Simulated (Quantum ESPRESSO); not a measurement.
# Band structures of KF, KCl and KBr

KF, KCl and KBr in one structure type (Fm3̄m), each from a PBE calculation by Quantum ESPRESSO. They differ in one element alone, F, Cl and Br, which stand in one column of the periodic table. Each panel has its zero at its own valence-band top.

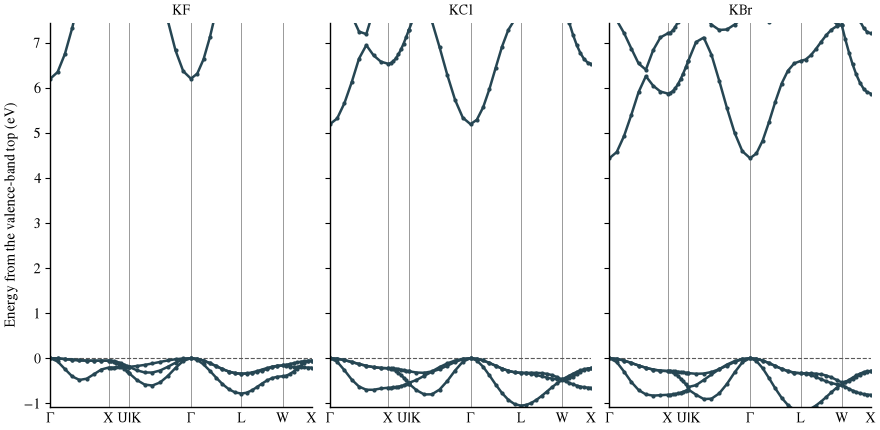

| compound | a (Å) | gap on the path (eV) | kind | valence top | conduction bottom |
| --- | --- | --- | --- | --- | --- |
| KF | 5.34 | 6.20 | direct | Γ | Γ |
| KCl | 6.29 | 5.19 | direct | Γ | Γ |
| KBr | 6.60 | 4.44 | direct | Γ | Γ |

From KF to KBr the gap falls at each step, from 6.20 to 4.44 eV. All three gaps are direct on this path. Spin–orbit coupling is left out, which matters most for the heaviest of them.

Measured cost of this study's runs, whether or not they are used above (Quantum ESPRESSO's pw.x, PBE, 2 atoms), on shared hosts:

| run | formula | k-mesh | cutoff | hardware | wall time |
| --- | --- | --- | --- | --- | --- |
| SCF | KF | 6×6×6 | 72 Ry | 4 MPI ranks of Arm Neoverse V2 | 3 s |
| bands at fixed density | KF | – | 72 Ry | 4 MPI ranks of Arm Neoverse V2 | 3.2 s |
| SCF | KCl | 6×6×6 | 66 Ry | 4 MPI ranks of Intel Xeon Platinum 8259CL at 2.50GHz (Skylake/Cascade Lake) | 6.7 s |
| bands at fixed density | KCl | – | 66 Ry | 4 MPI ranks of Intel Xeon Platinum 8259CL at 2.50GHz (Skylake/Cascade Lake) | 8 s |
| SCF | KBr | 6×6×6 | 66 Ry | 4 MPI ranks of Arm Neoverse V2 | 5.1 s |
| bands at fixed density | KBr | – | 66 Ry | 4 MPI ranks of Arm Neoverse V2 | 6.3 s |

Each time is that of one step. Some steps read the files of earlier runs, which need not all be listed here.

[This study's Quantum ESPRESSO runs used version 7.5.]
